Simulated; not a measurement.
# CuO: which moments are parallel?

Tenorite (CuO) (space group Cc, No. 9). Collinear spins, PBE+U. Red arrows stand for moments up, blue ones for moments down; the arrows' direction in space is only a way to draw them. Other atoms are drawn small. Thin lines mark a cell that repeats in the calculation.

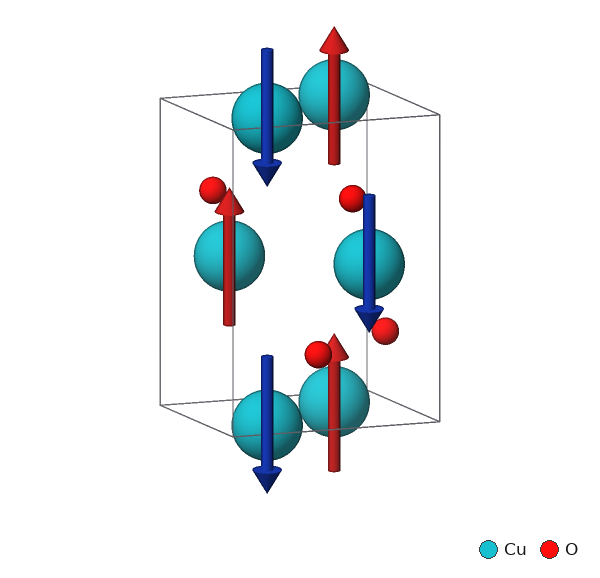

The Cu atoms carry 0.58 μB each, as the program attributes them to the atoms. Counted once each, as many moments point up as down, so the order is antiferromagnetic; the picture shows some atoms more than once. Seen from any one Cu atom, all four Cu at 2.90 Å are antiparallel; both Cu at 3.07 Å are parallel; both Cu at 3.10 Å are parallel. One run doesn't tell whether another order has a lower energy.

Measured cost: 66 s on 2 threads of Arm Neoverse V2, shared host (SCF, PBE+U, spin-polarised, CuO, 8 atoms, k-mesh 6×12×6, cutoff 420 eV).
